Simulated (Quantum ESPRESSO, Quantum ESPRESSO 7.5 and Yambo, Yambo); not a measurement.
## SnS (Pnma): a self-consistent loop beyond G0W0, cycle by cycle

Wanted: G0W0 and self-consistent gaps of SnS (Pnma).

Method: PBE and many-body steps on it, plane waves, in Quantum ESPRESSO 7.5 and Yambo 5.3.0.

**What was measured.**

- Gap 1.16 eV: fundamental indirect gap E0 (VBM on Gamma-X to CBM on Gamma-Y); x-polarised optical absorption, Tauc plot; 20 K; bulk crystal (exfoliated Bridgman single crystal, intrinsic p-type) (“Linear dichroism of the optical properties of SnS and SnSe van der Waals crystals”, 2024, arxiv:2409.17412).

- Gap 1.29 eV: direct gap from Tauc plot, p-type film, Tsub 333 C; UV-Vis-IR transmittance, Tauc plot; film (RF-sputtered Cl-containing p-type film without S plasma, 190 nm) on SiO2 glass (“n-type electrical conduction in SnS thin films”, 2021, arxiv:2107.05280).

- Gap 1.07 eV: experimental band gap of bulk SnS, quoted; ceramic (bulk SnS from earlier work) (quoted in “Enhanced Thermoelectric Performance of Tin(II) Sulfide Thin Films Prepared by Aerosol Assisted Chemical Vapor Deposition”, 2023, pmc:10131136).

- Gap 1.09 eV: fundamental indirect gap at room temperature; optical absorption; 300 K; bulk crystal (exfoliated Bridgman single crystal) (“Linear dichroism of the optical properties of SnS and SnSe van der Waals crystals”, 2024, arxiv:2409.17412).

- Gap 1.48 eV: direct optical gap for light polarized along armchair (y), Gamma-Y valley, Tauc plot; polarized reflection/transmission, direct Tauc plot; 300 K; bulk crystal (“Accessing valley degree of freedom in bulk Tin(II) sulfide at room temperature”, 2018, pmc:5899090).

This is a selection; 5 further reports are not listed.

## (1) The starting structure

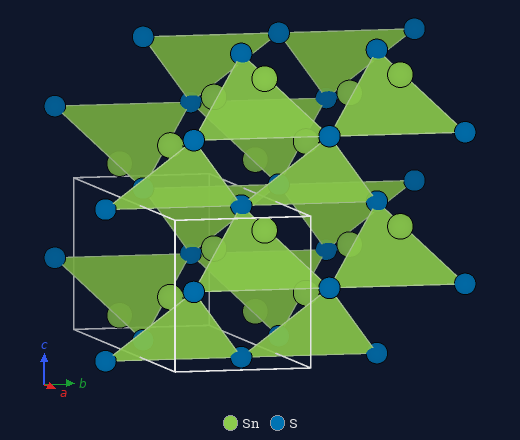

The starting structure, seen slightly off an axis (tin green, sulfur blue). 1×2×2 cells are drawn. Some periodic images of atoms are drawn too.

The cell and positions come from the Crystallography Open Database and are kept as given unless a step says otherwise.

## (2) Empty states on the mesh, 1×4×4 mesh, 188 bands

This step: Quantum ESPRESSO 7.5; DFT, PBE, plane waves, norm-conserving pseudopotentials.

The sums over transitions need many empty states on a uniform mesh; this step solves for them.

Input file pw.in:

```
&control
  calculation = 'nscf'
  prefix = 'x'
  outdir = 'o'
  pseudo_dir = 'pseudo'
/
&system
  ibrav = 0
  nat = 8
  ntyp = 2
  ecutwfc = 84.0
  nbnd = 188
  force_symmorphic = .true.
/
&electrons
  conv_thr = 1e-9
  electron_maxstep = 80
  diago_full_acc = .true.
  diago_thr_init = 5e-6
/
ATOMIC_SPECIES
  Sn 118.71 Sn.upf
  S 32.06 S.upf
CELL_PARAMETERS angstrom
  11.2000000000 0.0000000000 0.0000000000
  0.0000000000 3.9870000000 0.0000000000
  0.0000000000 0.0000000000 4.3340000000
ATOMIC_POSITIONS crystal
  Sn 0.1194000000 0.2500000000 0.1198000000
  Sn 0.3806000000 0.7500000000 0.6198000000
  Sn 0.6194000000 0.2500000000 0.3802000000
  Sn 0.8806000000 0.7500000000 0.8802000000
  S 0.8508000000 0.2500000000 0.4793000000
  S 0.6492000000 0.7500000000 0.9793000000
  S 0.3508000000 0.2500000000 0.0207000000
  S 0.1492000000 0.7500000000 0.5207000000
K_POINTS automatic
  1 4 4 0 0 0
```

On the command line:

```bash
$ OMP_NUM_THREADS=1 mpirun -n 8 pw.x -nk 4 -in pw.in > pw.out
```

What it wrote:

```text
Program PWSCF v.7.5 starts

     This program is part of the open-source Quantum ESPRESSO suite
     for quantum simulation of materials; please cite
         "P. Giannozzi et al., J. Phys.:Condens. Matter 21 395502 (2009);
         "P. Giannozzi et al., J. Phys.:Condens. Matter 29 465901 (2017);
         "P. Giannozzi et al., J. Chem. Phys. 152 154105 (2020);
     in publications or presentations arising from this work. More details at

     Atomic positions and unit cell read from directory:
     o/x.save/

     Message from routine setup:
[...]
17.8838  17.8838  18.8917  18.8917  19.4292  19.4292  19.9251  19.9251
     [... 12 further rows ...]
    45.0177  45.0177  45.1687  45.1687  46.1619  46.1619  46.6551  46.6552
    46.7278  46.7279  47.4333  47.4343

          k = 0.0000 0.7023 0.0000 ( 16956 PWs)   bands (ev):

     [... further k-points ...]

     highest occupied, lowest unoccupied level (ev):     9.4552   10.4837

     XML data file, pseudopotentials, collected wavefunctions

=------------------------------------------------------------------------------=
   JOB DONE.
=------------------------------------------------------------------------------=
```

The job ended after 49 s (8 MPI ranks of Arm Neoverse V2, shared host; peak memory 1.7 GiB; 6.5 min of CPU time).

Numbers from this step:

```yaml
gap: 1.029 eV
k_of_the_valence_top: 0, 0, -0.5
k_of_the_conduction_bottom: 0, 0, 0
least_direct_gap: 1.418 eV
k_points_computed: 10
lowest_point_of_the_top_converged_band_above_the_valence_top: 37.01 eV
```

On this mesh the gap is 1.029 eV.

The density comes from a self-consistent run that is not shown.

## (3) Conversion and set-up

This step: Yambo 5.3.0; conversion and set-up on PBE, plane waves, norm-conserving pseudopotentials.

The states are converted to the many-body program's format and the q mesh is built.

On the command line:

```bash
$ (cd o/x.save; p2y > p2y.log; mv SAVE ../..); yambo > setup.log
```

What it wrote:

```text
 Yambo, version 5.3.0

 [02] CORE Variables Setup
 =========================

  [02.01] Unit cells
  ==================

  Cell kind             :  Unknown
  Atoms in the cell     :  Sn  S
  number of Sn atoms    :   4
  number of S  atoms    :   4

  List of atomic masses
  Mass of Sn    :  118.7100
  Mass of S     :  32.06000

  List of atomic coordinates    : [cc]
  Sn1       :  2.527093  1.883585  0.981171  order 1
  Sn2       :  8.055373  5.650754  5.076207  order 2
  Sn3       :  13.10956   1.88358   3.11387  order 3
  Sn4       :  18.63784   5.65075   7.20890  order 4
[...]
IBZ Q-points                                      :  10
 BZ  Q-points                                      :  16

 K/Q-points units:
 rlu = crystal or reduced units; cc = cartesian coordinates; iku = interal k-units

 Q [ 1]         [rlu]:  0.000000  0.000000  0.000000
 Q [ 2]         [rlu]:  0.000000  0.000000  0.250000
 Q [ 3]         [rlu]:  0.000000  0.000000 -0.500000
[...]
Q [ 8]         [rlu]:  0.000000 -0.500000  0.250000
 Q [ 9]         [rlu]:  0.000000 -0.500000 -0.500000
 Q [10]         [rlu]:  0.000000  0.250000 -0.250000

  [03.01] X indexes
  =================

   [03.01.01] Sigma indexes
   ========================

 [06] Game Over & Game summary
```

## (4) G0W0

G0W0 replaces the xc potential by the self-energy, built once from these orbitals. Only a window of levels is corrected, while the sums run over the empty bands that the input names.

This step: G0W0 on PBE, plane waves, norm-conserving pseudopotentials.

Input file gw1.in:

```
HF_and_locXC
gw0
dyson
ppa
em1d
rim_cut
RandQpts= 1000000
RandGvec= 1 RL
EXXRLvcs= 84 Ry
VXCRLvcs= 336 Ry
Chimod= "HARTREE"
% BndsRnXp
 1 | 188 |
%
NGsBlkXp= 6.5 Ry
% LongDrXp
 1 | 1 | 1 |
%
% GbndRnge
 1 | 188 |
%
DysSolver= "n"
ExtendOut
PPAPntXp= 27.21138 eV
% QPkrange
 3 | 3 | 55 | 58 |
 1 | 1 | 55 | 58 |
 4 | 4 | 55 | 58 |
%
```

On the command line:

```bash
$ OMP_NUM_THREADS=2 mpirun -n 4 yambo -F gw1.in -J gw1 -C gw1 > gw1.log
```

What it wrote:

```text
 Yambo, version 5.3.0

 [02] CORE Variables Setup
 =========================

  [... cell, symmetries and grids as in the set-up ...]

  [02.05] Energies & Occupations
  ==============================

  [X] === General ===
  [X] Electronic Temperature                        :  0.000000  0.000000 [eV K]
  [X] Bosonic    Temperature                        :  0.000000  0.000000 [eV K]
  [X] Finite Temperature mode                       : no
  [X] El. density                                   :  0.57872E+24 [cm-3]
  [X] Fermi Level                                   :  9.455152 [eV]

  [X] === Gaps and Widths ===
  [X] Conduction Band Min                           :  1.028539 [eV]
  [X] Valence Band Max                              :  0.000000 [eV]
  [X] Filled Bands                                  :   56
  [X] Empty Bands                                   :   57  188
  [X] Direct Gap                                    :  1.417903 [eV]
  [X] Direct Gap localized at k                     :   4
  [X] Indirect Gap                                  :  1.028539 [eV]
  [X] Indirect Gap between kpts                     :  3  1
  [X] Last valence band width                       :  1.376442 [eV]
  [X] 1st conduction band width                     :  1.866989 [eV]

 [03] Transferred momenta grid and indexing
 ==========================================

 IBZ Q-points                                      :  10
 BZ  Q-points                                      :  16

 K/Q-points units:
 rlu = crystal or reduced units; cc = cartesian coordinates; iku = interal k-units

 Q [ 1]         [rlu]:  0.000000  0.000000  0.000000
 Q [ 2]         [rlu]:  0.000000  0.000000  0.250000
 Q [ 3]         [rlu]:  0.000000  0.000000 -0.500000
 Q [ 4]         [rlu]:  0.000000  0.250000  0.000000
 Q [ 5]         [rlu]:  0.000000  0.250000  0.250000
 Q [ 6]         [rlu]:  0.000000  0.250000 -0.500000
 Q [ 7]         [rlu]:  0.000000 -0.500000  0.000000
 Q [ 8]         [rlu]:  0.000000 -0.500000  0.250000
 Q [ 9]         [rlu]:  0.000000 -0.500000 -0.500000
 Q [10]         [rlu]:  0.000000  0.250000 -0.250000

 [04] Coloumb potential Random Integration (RIM)
 ===============================================

  [04.01] RIM initialization
  ==========================

  * Diagonal components only detected *

  8 x (sBL volume)        :  0.094964 [a.u.]
  sBZ random points       :  1000000
  Points outside the sBZ  :   7992674
  RL volume               :  0.189928 [a.u.]
  Integrated volume       :  0.190102 [a.u.]

  [04.02] RIM integrals
  =====================

  Gamma point sphere radius             :  0.082757 [a.u.]
  Points outside the sphere             :   799911
  [Int_sBZ(q=0) 1/q^2]*(Vol_sBZ)^(-1/3) =:  7.539806
                                 should be <:  7.795600

  Summary of Coulomb integrals for non-metallic bands |Q|[au] RIM/Bare

  Q [1] 0.100000E-4 0.967187 * Q [2] 0.191793 0.927919
  Q [4] 0.208485 0.979208 * Q [5] 0.283285 0.996965
  Q [10] 0.283285 0.996203 * Q [3] 0.383585 0.985322
  Q [7] 0.416970 1.000301 * Q [6] 0.436582 0.993767
  Q [8] 0.458964 1.000499 * Q [9] 0.566570 0.998812

 [05] Dipoles
 ============

  [05.01] Setup: observables and procedures
  =========================================

  [WARNING] [x,Vnl] slows the Dipoles computation. To neglect it rename the ns.kb_pp file

 [06] Dynamic Dielectric Matrix (PPA)
 ====================================

 [WR./gw1//ndb.pp]---------------------------------------------------------------
  Brillouin Zone Q/K grids (IBZ/BZ)                :  10  16  10  16
  RL vectors                                       :  20251 [WF]
  Coulomb cutoff potential                         : none
  Electronic Temperature                           :  0.000000 [K]
  Bosonic    Temperature                           :  0.000000 [K]
  PPA    diel. fun.  energies                      : Perdew, Burke & Ernzerhof(X)+Perdew, Burke & Ernzerhof(C)
  wavefunctions                                    : Perdew, Burke & Ernzerhof(X)+Perdew, Burke & Ernzerhof(C)
  Global Gauge                                     : length
  X matrix size                                    :   327
  X band range                                     :    1  188
  X e/h energy range                               : -1.000000 -1.000000 [eV]
  X Time ordering                                  : R
  X Hxc Kernel                                     : HARTREE
  X Drude frequency                                :  0.000000  0.000000
  X poles                                          :  100.0000 [o/o]
  RL vectors in the sum                            :  20251
  [r,Vnl] included                                 : yes
  Field direction                                  :  0.577350E-5  0.577350E-5  0.577350E-5
  BZ energy Double Grid                            : no
  BZ energy DbGd points                            : 0
  BZ Q point size factor                           : -1.000000
  X Optical Averaged directions                    : none

 [07] Local Exchange-Correlation + Non-Local Fock
 ================================================

 [VXC] Plane waves :  135803
 [EXS] Plane waves :  16895

 QP @ state[ 1 ] K range:  1  1
 QP @ state[ 1 ] b range:   55   58
 QP @ state[ 2 ] K range:   3   4
 QP @ state[ 2 ] b range:   55   58

 [xc] Functional : Perdew, Burke & Ernzerhof(X)+Perdew, Burke & Ernzerhof(C)
 [xc] LIBXC used to calculate xc functional
  PP Number of Atomic Species                      :  2
  NLCC RL compoments                               :  135803
  PP Number of Atomic Species                      :  2
  NLCC RL compoments                               :  135803

 [xc] E_xc :  -80.29914 [Ha]
      E_xc :  -160.5983 [Ry]

  Local XC kind (lXC) : Perdew, Burke & Ernzerhof(X)+Perdew, Burke & Ernzerhof(C)
  Non-Local XC kind (nlXC) : Hartree-Fock

  Corrections @ K [1] :  [eV]
 <55|nlXC|55> = -14.89518  0.14303E-16 <55|lXC|55> = -12.85923  0.18882E-15
 <56|nlXC|56> = -14.82284  0.41937E-17 <56|lXC|56> = -13.08226 -0.18882E-15
 <57|nlXC|57> = -6.966213 -0.27305E-17 <57|lXC|57> = -10.84747  0.23370E-20
 <58|nlXC|58> = -6.125289  0.23831E-17 <58|lXC|58> = -10.21076  0.18882E-15

  Corrections @ K [3] :  [eV]
 <55|nlXC|55> = -13.62257  0.57492E-17 <55|lXC|55> = -13.14223  0.47204E-16
 <56|nlXC|56> = -13.62258  0.55994E-17 <56|lXC|56> = -13.14225  0.94408E-16
[...]
Corrections @ K [4] :  [eV]
[...]
<56|nlXC|56> = -14.38457 -0.35882E-17 <56|lXC|56> = -13.38920  0.28323E-15
 <57|nlXC|57> = -7.270158 -0.56317E-17 <57|lXC|57> = -10.73847 -0.17702E-16
 <58|nlXC|58> = -6.847486 -0.10098E-17 <58|lXC|58> = -10.94599 -0.18882E-15

 [08] Dyson equation: Newton solver
 ==================================

  [08.01] G0W0 (W PPA)
  ====================

  [  GW  ] Bands range     :    1  188
  [GW/PPA] G damping       :  0.100000 [eV]

  QP @ state[ 1 ] K range:  1  1
  QP @ state[ 1 ] b range:   55   58
  QP @ state[ 2 ] K range:   3   4
  QP @ state[ 2 ] b range:   55   58

   Sc/G bands                                       :    1  188
   Sc/G damping                                     :  0.100000 ev
   Sc bands terminator                              : no
   Sx RL components                                 :  16895

   QP @ state[ 1 ] K range                          :  1  1
   QP @ state[ 1 ] b range                          :   55   58
   QP @ state[ 2 ] K range                          :   3   4
   QP @ state[ 2 ] b range                          :   55   58
   GF energies kind                                 : Perdew, Burke & Ernzerhof(X)+Perdew, Burke & Ernzerhof(C)
   GF WF`s kind                                     : Perdew, Burke & Ernzerhof(X)+Perdew, Burke & Ernzerhof(C)
   Xs energies kind                                 : Perdew, Burke & Ernzerhof(X)+Perdew, Burke & Ernzerhof(C)
   Xs WF`s kind                                     : Perdew, Burke & Ernzerhof(X)+Perdew, Burke & Ernzerhof(C)

 [11] Game Over & Game summary
```

Numbers from this step:

| Quantity | Value |
| --- | --- |
| G0W0 gap on the points computed | 1.246 eV |
| starting gap on the mesh | 1.029 eV |
| k of the valence top | 0, 0, -0.5 |
| k of the conduction bottom | 0, 0, 0 |
| least direct G0W0 gap on the computed points | 1.625 eV |
| Z at the valence top | 0.7915 |
| Z at the conduction bottom | 0.8028 |

The gap on the mesh goes from 1.03 eV to 1.25 eV, a correction of +0.22 eV.

## (5) evGW0, cycle 1

This step: evGW0 on PBE, plane waves, norm-conserving pseudopotentials.

gw3.in, as its differences from gw1.in of step 4:

```diff
@@ -25,5 +25,4 @@
 % QPkrange
- 3 | 3 | 55 | 58 |
- 1 | 1 | 55 | 58 |
- 4 | 4 | 55 | 58 |
+ 1 | 10 | 52 | 61 |
 %
+GfnQPdb= "E < ./gw2/ndb.QP"
```

On the command line:

```bash
$ OMP_NUM_THREADS=2 mpirun -n 4 yambo -F gw3.in -J gw3,gw1_W -C gw3 > gw3.log
```

What it wrote:

```text
 Yambo, version 5.3.0

 [02] CORE Variables Setup
 =========================

  [... cell, symmetries and grids as in the set-up ...]

  [02.05] Energies & Occupations
  ==============================

  [X] === General ===
  [X] Electronic Temperature                        :  0.000000  0.000000 [eV K]
  [X] Bosonic    Temperature                        :  0.000000  0.000000 [eV K]
  [X] Finite Temperature mode                       : no
  [X] El. density                                   :  0.57872E+24 [cm-3]
  [X] Fermi Level                                   :  9.455152 [eV]

  [X] === Gaps and Widths ===
  [X] Conduction Band Min                           :  1.028539 [eV]
  [X] Valence Band Max                              :  0.000000 [eV]
  [X] Filled Bands                                  :   56
  [X] Empty Bands                                   :   57  188
  [X] Direct Gap                                    :  1.417903 [eV]
  [X] Direct Gap localized at k                     :   4
  [X] Indirect Gap                                  :  1.028539 [eV]
  [X] Indirect Gap between kpts                     :  3  1
  [X] Last valence band width                       :  1.376442 [eV]
  [X] 1st conduction band width                     :  1.866989 [eV]

 [03] Transferred momenta grid and indexing
 ==========================================

 IBZ Q-points                                      :  10
 BZ  Q-points                                      :  16

 K/Q-points units:
 rlu = crystal or reduced units; cc = cartesian coordinates; iku = interal k-units

 Q [ 1]         [rlu]:  0.000000  0.000000  0.000000
 Q [ 2]         [rlu]:  0.000000  0.000000  0.250000
 Q [ 3]         [rlu]:  0.000000  0.000000 -0.500000
[...]
[G+QP] Direct Gap localized at k                  :   4
  [G+QP] Indirect Gap                               :  1.245663 [eV]
  [G+QP] Indirect Gap between kpts                  :  3  1
  [G+QP] Last valence band width                    :  1.697434 [eV]
  [G+QP] 1st conduction band width                  :  1.958811 [eV]

  [coarse-grid] Minimum Bare Gap        [ev]:  1.028539
  [coarse-grid] Minimum Gap Correction  [ev]:  0.217124

  Eqp @ K [ 1]
  -142.8198 -142.8198 -142.8198 -142.8198  -93.9987  -93.9987  -93.9987  -93.9987
  -93.99012 -93.99009 -93.98986 -93.98984 -93.94228 -93.94226 -93.94175 -93.94172
  -23.55452 -23.53406 -23.52990 -23.52085 -23.51667 -23.51055 -23.50992 -23.50600
[...]
Eqp @ K [ 2]
[...]
Eqp @ K [ 3]
[...]
Eqp @ K [ 8]
[...]
Eqp @ K [ 9]
[...]
[... 15 further rows ...]
   16.89632  17.30838  17.31907  17.57677  17.74491  18.15037  18.26751  18.70648
   18.76330  19.06921  19.40908  19.84148  19.93549  20.23775  20.47258  21.05061

 [07] Dipoles
 ============

  [07.01] Setup: observables and procedures
  =========================================

 [08] Dynamic Dielectric Matrix (PPA)
 ====================================

   Sc/G bands                                       :    1  188
   Sc/G damping                                     :  0.100000 ev
   Sc bands terminator                              : no
   Sx RL components                                 :  16895

   QP @ state[ 1 ] K range                          :   1  10
   QP @ state[ 1 ] b range                          :   52   61
   GF energies kind                                 : Perdew, Burke & Ernzerhof(X)+Perdew, Burke & Ernzerhof(C)+ E < ./gw2/ndb.QP + @E Fit
   GF WF`s kind                                     : Perdew, Burke & Ernzerhof(X)+Perdew, Burke & Ernzerhof(C)
   Xs energies kind                                 : Perdew, Burke & Ernzerhof(X)+Perdew, Burke & Ernzerhof(C)
   Xs WF`s kind                                     : Perdew, Burke & Ernzerhof(X)+Perdew, Burke & Ernzerhof(C)

 [13] Game Over & Game summary
```

Numbers from this step:

* quasiparticle gap on the mesh: 1.285 eV
* gap of the density functional on the mesh: 1.029 eV
* k of the valence top: 0, 0, -0.5
* k of the conduction bottom: 0, 0, 0
* least direct quasiparticle gap on the computed points: 1.665 eV
* Z at the valence top: 0.7960
* Z at the conduction bottom: 0.8081

Against G0W0 in Yambo (1×4×4 mesh, 188 bands, screening to 88.4 eV, Godby-Needs plasmon pole), the gap moves by +0.039 eV.

The program's own table gives 1.326 eV, which is too large where the input levels are shifted: this version takes Σc at the unshifted level E₀, yet steps from the shifted one. The value above is the Newton step from E₀, E₀ + Z(Σc + Σx − Vxc), rebuilt from the printed columns.

(Part 1 of 2 ends here.)

[Paths, hosts, dates, memory and timing lines, banners, echoed tables and standing remarks are left out of the program output.]

[Logs are printed without paths, hosts, clocks, repeated set-up lines and the standing remarks that a program may print on its own settings, such as how far it seeks lower states.]

[Runs of the session that timed out or met a known fault of the program may be left out.]

[Hosts, paths, dates, database ids (printed as entryN), source tags and the programs' standing remarks are cut or masked in the printed files.]
